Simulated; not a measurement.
# Relaxation around Mo on the Ru site in RuS₂

Mo on the Ru site in RuS₂, a crystal with space group Pa3̄: neutral, in a supercell of 24 atoms whose total spin moment was set to 2 μB. The atoms were relaxed with PBEsol.

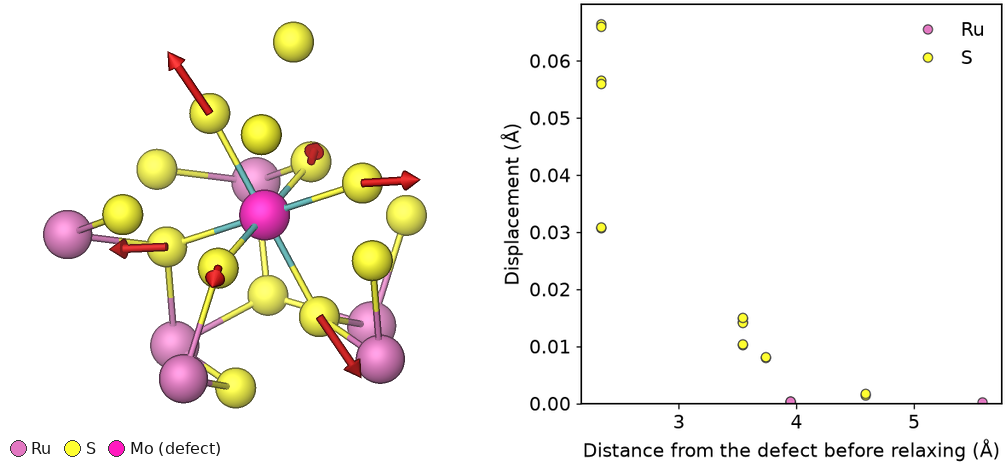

Left: the surroundings of the defect before relaxing, with arrows 23 times as long as the displacements. Right: how far each other atom moves.

The nearest neighbours of the Mo atom are six S. Their distance from it grows from 2.34 to 2.39 Å on average. The largest displacement of another atom is 0.07 Å; beyond 3.9 Å, half the shortest distance between a defect and its periodic image, no atom moves by more than 0.01 Å.

The run (relaxation of atoms, PBEsol, spin-polarised, MoRu7S16, 24 atoms, k-mesh 2×2×2, cutoff 420 eV) took 2.9 min on 4 threads of Arm Neoverse V1, shared host.
